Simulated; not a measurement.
# MgS: p-type power factor against doping

MgS in the hexagonal space group P6₃mc, with a = 3.984 Å and c = 6.356 Å, at 300 K. The bands were computed in Quantum ESPRESSO with LDA on 18 × 18 × 10 k-points. The curves assume rigid bands and one relaxation time τ for all carriers.

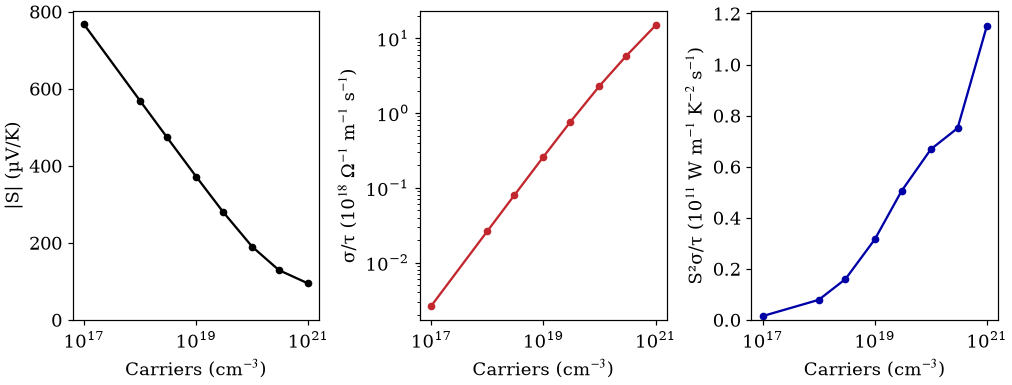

|S| falls with doping while the conductivity rises, so their combination S²σ has a best doping. Here S²σ/τ still rises at 10²¹ cm⁻³, the heaviest doping shown, where |S| is 94 µV/K. To turn this into a power factor one needs τ, which these bands don't give: with τ = 10 fs it would be 12 µW cm⁻¹ K⁻². Dopants may not dissolve in such amounts. This is not the usual form of MgS, which has the space group Fm3̄m.

Wall times in the study that this comes from, which may hold more runs than are used here (Quantum ESPRESSO's pw.x, LDA, MgS, 4 atoms, cutoff 45 Ry), all on 4 MPI ranks of Arm Neoverse V1, shared host:

| run | k-mesh | dense mesh | runs | wall time |
| --- | --- | --- | --- | --- |
| SCF | 6×6×4 | – | 2 | 8 to 13 s each |
| cell relaxation | 6×6×4 | – | 1 | 99 s |
| states at fixed density | 18×18×10 | 18×18×10 | 1 | 72 s |
| bands at fixed density | – | – | 4 | 8.4 to 55 s each |

Each time is that of one step. Some steps read the files of earlier runs, which need not all be listed here.

[This study's Quantum ESPRESSO runs used version 7.5.]
